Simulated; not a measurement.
# Run report: CaZn2Sb2, single-point calculation

CaZn2Sb2 (P-3m1, 5 atoms in the cell), computed with DFT, r2SCAN, plane waves, PAW, no spin polarisation.

The structure derives from an entry of the Crystallography Open Database. The geometry comes from this level: r2SCAN. Figures and captions count atoms from 1; the log counts them from 0 in places.

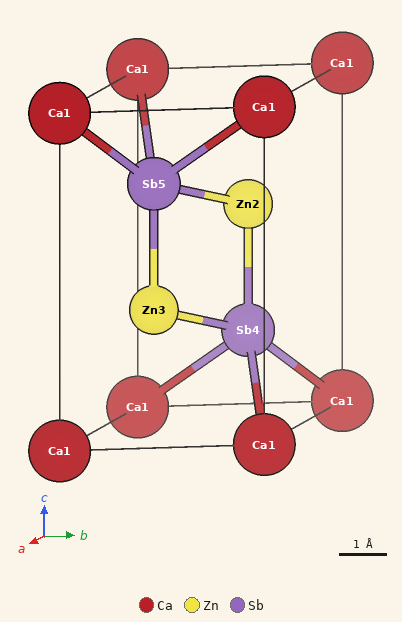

*The structure as given in the input (ball-and-stick view of the cell of the calculation, seen slightly off an axis; atoms are numbered from 1 in the order of the input).*

Near neighbours in the crystal (not all of them lie inside the picture): Ca has 6 Sb at 3.21 Å; Zn has 4 Sb at 2.69 to 2.79 Å; Sb has 3 Ca at 3.21 Å and 4 Zn at 2.69 to 2.79 Å.

Input:
```yaml
crystal:
  lattice:
    - [4.441005639, 0.0, 0.0]
    - [-2.2205028195, 3.8460237018, 0.0]
    - [0.0, 0.0, 7.4597040327]
  atoms:
    - { symbol: Ca, position: [0.0, 0.0, 0.0] }
    - { symbol: Zn, position: [0.3333333333, 0.6666666667, 0.6320852499] }
    - { symbol: Zn, position: [0.6666666667, 0.3333333333, 0.3679147501] }
    - { symbol: Sb, position: [0.3333333333, 0.6666666667, 0.258563477] }
    - { symbol: Sb, position: [0.6666666667, 0.3333333333, 0.741436523] }
kpoints:
  mp_grid: { grid: [6, 6, 4] }
hamiltonian:
  xc: r2scan
scf:
  occupations: { method: fermi_dirac, width: 0.02 }
  n_extra_bands: 5
output:
  forces: true
  stress: true
  eigenvalues: true
```

Run as:
```bash
dft run input.yaml --threads 2 --pin off --max-ram 3686MiB --backend cpu --events-out ev --progress --plain --runs-dir out
```

The program's output:
```
scf.n_extra_bands = 5 over 32 filled bands (N_el = 64.0): the run solves 37 bands
Engine: dft, x86_64-unknown-linux-gnu
Pseudopotentials: kind: paw
Pseudopotential: Ca, paw, valence charge 10, recommended cutoff 500 eV (meta_gga), Ca.paw
Pseudopotential: Zn, paw, valence charge 12, recommended cutoff 500 eV (meta_gga), Zn.paw
Pseudopotential: Sb, paw, valence charge 15, recommended cutoff 500 eV (meta_gga), Sb.paw
Functional definition: r2SCAN
  parameter k0 = 0.174
  parameter k1 = 0.065
  parameter a1 = 4.9479
  exchange = r2scan_x(k0 = k0, k1 = k1, a1 = a1)
  correlation = r2scan_c
Crystal: 5 atoms, lattice volume = 127.413 Å³
Basis set: ecut = 500 eV, 3213 PW (Γ), exchange–correlation on 144×144×240 points (64 copies of the dense FFT grid, shifted against one another)
Bands: 37, of which v1, the nominal top of the filled ones, is band 32 counted from 1 (31 counted from 0)
Symmetry: 12 space group operations
Space group: P-3m1 (ITA 164), of the structure as read, at distance tolerance 5.0e-5 Å
k-points: 24 of 144
Non-local potential: Ca, projectors of the file, l = 0: 3, l = 1: 2, l = 2: 2
Non-local potential: Zn, projectors of the file, l = 0: 2, l = 1: 2, l = 2: 3, l = 3: 1
Non-local potential: Sb, projectors of the file, l = 0: 2, l = 1: 2, l = 2: 2, l = 3: 2
PAW form: soft (Blöchl's): semilocal exchange-correlation on the pseudo side does not see the compensation charge
PAW frozen core: Ca, regenerated for the run's functional (the file was generated under x = pbe(κ = 0.804, μ = 0.2195149727645171), c = pbe(β = 0.06672455060314922))
PAW frozen core: Zn, regenerated for the run's functional (the file was generated under x = pbe(κ = 0.804, μ = 0.2195149727645171), c = pbe(β = 0.06672455060314922))
PAW frozen core: Sb, regenerated for the run's functional (the file was generated under x = pbe(κ = 0.804, μ = 0.2195149727645171), c = pbe(β = 0.06672455060314922))
PAW one-centre angular grid: Ca, 302 points (default); XC on 160 Gauss nodes
PAW one-centre angular grid: Zn, 590 points (default); XC on 261 of its mesh's 2673 points in the sphere
PAW one-centre angular grid: Sb, 590 points (default); XC on 160 Gauss nodes
Initial density: superposition of atomic densities (neutral atoms: chi_scale 0, normalization atom), corrected by the library's trained network
Initial wavefunctions: pseudopotential atomic-orbital guess
Functional: x = r2scan, c = r2scan; τ floored in thin density (d = 2e-4 eV/Å³)
SCF iter   1: F=—  HF=-21474.043709 eV  |F-HF|=—  |Δ(HF+E_count)|=         —  Δρ=1.26e-2  dr2=1.21e-1  dr2_τ=9.29e-3  ethr=1.77e-3  ⟨swp⟩=10.6  Hψ=4579  notcnv=0
preconditioner: auto → Resta (q_TF=auto, 2.432 Å⁻¹)  ε∞=5.6  [insulator: Δε(μ)=0.077 eV  Ē_g=9.185 eV  σ=0.020 eV  W_gap=0.74  n_scr=34 (ndim 8)  ℏωp=19.7 eV  f_vac=0.027  D(μ)=0.26/eV (n_scr^D=0)  ε∞_Penn≈5.6]
SCF iter   2: F=—  HF=-21474.084046 eV  |F-HF|=—  |Δ(HF+E_count)|=   4.03e-2  Δρ=2.65e-3  dr2=1.21e-2  dr2_τ=4.55e-4  ethr=1.88e-4  ⟨swp⟩=3.1  Hψ=1680  notcnv=0  defer=19
SCF iter   3: F=—  HF=-21474.079896 eV  |F-HF|=—  |Δ(HF+E_count)|=   4.15e-3  Δρ=2.90e-3  dr2=8.06e-3  dr2_τ=7.88e-5  ethr=1.90e-5  ⟨swp⟩=2.4  Hψ=1392  notcnv=0  defer=19
SCF iter   4: F=—  HF=-21474.079053 eV  |F-HF|=—  |Δ(HF+E_count)|=   8.43e-4  Δρ=9.56e-4  dr2=1.16e-3  dr2_τ=2.15e-5  ethr=1.26e-5  ⟨swp⟩=3.4  Hψ=1469  notcnv=0  defer=19
SCF iter   5: F=—  HF=-21474.079072 eV  |F-HF|=—  |Δ(HF+E_count)|=   1.89e-5  Δρ=2.15e-4  dr2=8.45e-5  dr2_τ=1.22e-6  ethr=1.81e-6  ⟨swp⟩=2.0  Hψ=1471  notcnv=0  defer=19
SCF iter   6: F=—  HF=-21474.079055 eV  |F-HF|=—  |Δ(HF+E_count)|=   1.66e-5  Δρ=6.16e-5  dr2=6.27e-6  dr2_τ=7.89e-8  ethr=1.32e-7  ⟨swp⟩=2.0  Hψ=1390  notcnv=0  defer=19
SCF iter   7: F=—  HF=-21474.079056 eV  |F-HF|=—  |Δ(HF+E_count)|=   1.40e-6  Δρ=1.67e-5  dr2=4.48e-7  dr2_τ=1.77e-8  ethr=9.80e-9  ⟨swp⟩=2.0  Hψ=1520  notcnv=0  defer=19
SCF iter   8: F=-21474.079057 eV  HF=-21474.079057 eV  |F-HF|=6.12e-9  |Δ(HF+E_count)|=   8.20e-8  Δρ=5.48e-6  dr2=3.78e-8  dr2_τ=7.03e-10  ethr=1.56e-10  ⟨swp⟩=10.7  Hψ=4550  notcnv=0
SCF 1 converged in 8 iterations: F = -21474.079057 eV  dr2 = 3.78e-8
  greatest PAW one-centre occupation: 0.994 electrons in one spin orbital (limit 2), on the Ca atom at site 0 (counted from 0), in its partial waves of l = 0
SCF converged after 8 iterations
Free energy (F): -21474.079057 eV
Harris-Foulkes:  -21474.079057 eV  (|F-HF|=6.12e-9)
Internal energy: -21474.078923 eV  (E = F + TS)
E sigma→0 (E₀):  -21474.078990 eV
Entropy (-TS):   -0.000134 eV (-0.027 meV/atom)
Fermi energy:    8.941140 eV
--- Per-component energies (eV) ---
  E_band       = -482.541955
  E_kinetic    = 953.223522
  E_local      = -7891.443873  (includes V_loc(G=0)·N_el)
  E_nonlocal   = 2025.315146
  E_hartree    = 3402.858707
  E_xc         = -639.525436
  E_vxc        = -506.819578  (∫ρ·V_xc dr)
  E_paw        = -13769.763018  (= ΣΔE_a)
  E_vpaw       = -1899.902220  (= ΣTr[D̂ρ^β])
  E_aug_tail   = -0.000111  (compensation charges beyond the density's cutoff)
  E_vtau       = 31.355657  (kinetic-family band-sum trace: ∫τ·v_τ [+ j·A + Jᵃ·Aᵃ] dr)
  E_ewald      = -5555.170032
  E_core_change = 0.426171  (= ΣΔE_core)
  E_smearing   = -0.000134  (= −TS)
  E_closure    = 0.000000  (closes the sum)
  Σ components = -21474.079057   (vs F -21474.079057, Δ=0.00e0)
--- Forces (eV/Å), atoms counted from 1 ---
  atom   1  Ca     0.00000000     0.00000000     0.00000000
  atom   2  Zn    -0.00000000    -0.00000000    -0.00174896
  atom   3  Zn    -0.00000000     0.00000000     0.00174896
  atom   4  Sb     0.00000000    -0.00000000     0.00252384
  atom   5  Sb     0.00000000     0.00000000    -0.00252384
  max |Σ_I F_I| component: 1.85e-17 eV/Å
--- Stress (GPa, compression-positive) ---
        0.011683      -0.000000      -0.000000
        0.000000       0.011683      -0.000000
       -0.000000       0.000000      -0.020264
  P = ⅓ Tr σ = 0.0010 GPa (0.010 kbar)
--- Band table (eV; the first three rows and the last of 24) ---
  k-point 0: bands = ["-34.6440", "-20.5066", "-20.5066", "-20.5063", "-20.5063", "-20.4854", "-20.4846", "-20.4750", "-20.4750", "-20.4737", "-20.4737", "-14.8043", "-14.7545", "-14.7545", "-2.6089", "-1.4313", "0.8566", "0.8566", "0.9036", "0.9036", "1.0337", "1.0337", "1.1042", "1.1400", "1.1901", "1.1901", "3.4190", "7.4218", "7.4218", "8.7727", "8.8685", "8.8685", "9.0044", "10.5459", "10.8967", "11.1539", "11.1539"]
  k-point 1: bands = ["-34.6440", "-20.5073", "-20.5073", "-20.5055", "-20.5055", "-20.4853", "-20.4847", "-20.4748", "-20.4748", "-20.4738", "-20.4738", "-14.8044", "-14.7545", "-14.7545", "-2.5057", "-1.5971", "0.8547", "0.8547", "0.9044", "0.9044", "1.0335", "1.0352", "1.0352", "1.1137", "1.1893", "1.1893", "3.9626", "7.5554", "7.5689", "7.5689", "8.5450", "8.5450", "9.0454", "10.8051", "11.2389", "11.2389", "11.6631"]
  k-point 2: bands = ["-34.6440", "-20.5077", "-20.5077", "-20.5052", "-20.5052", "-20.4850", "-20.4850", "-20.4745", "-20.4745", "-20.4741", "-20.4741", "-14.8044", "-14.7545", "-14.7545", "-2.3495", "-1.8142", "0.8528", "0.8528", "0.9052", "0.9052", "0.9636", "1.0367", "1.0367", "1.1117", "1.1886", "1.1886", "4.7561", "6.4259", "7.9335", "7.9335", "8.0376", "8.0376", "9.1041", "10.6940", "11.1910", "11.1910", "12.1696"]
  k-point 23: bands = ["-34.6422", "-20.5063", "-20.5055", "-20.5055", "-20.5034", "-20.4826", "-20.4826", "-20.4746", "-20.4742", "-20.4742", "-20.4735", "-14.7915", "-14.7806", "-14.7806", "-1.1273", "-1.1273", "0.9461", "0.9806", "0.9806", "0.9868", "0.9999", "1.0561", "1.0561", "1.1388", "1.4042", "1.4042", "3.3747", "3.3747", "4.8833", "5.6420", "6.9395", "6.9395", "10.3917", "10.3917", "12.1079", "12.6994", "12.6994"]
```

Summary:

```json
{"quantity": "outcome", "value": "converged"}
{"quantity": "space group (tolerance 0.01 Å)", "value": "P-3m1 (164)"}
{"quantity": "electrons treated", "value": "64"}
{"quantity": "free energy", "value": "−21474.0791 eV"}
{"quantity": "Fermi energy", "value": "8.941 eV"}
{"quantity": "band gap", "value": "0.14 eV"}
{"quantity": "pressure", "value": "0.00 GPa"}
{"quantity": "largest force (length of the vector)", "value": "0.003 eV/Å"}
{"quantity": "hardware", "value": "2 threads of Intel Xeon @ 2.50GHz (Skylake/Cascade Lake), 189 GiB of memory available, shared host"}
{"quantity": "wall time", "value": "27 s (CPU time 31 s)"}
{"quantity": "peak memory", "value": "0.81 GiB"}
```
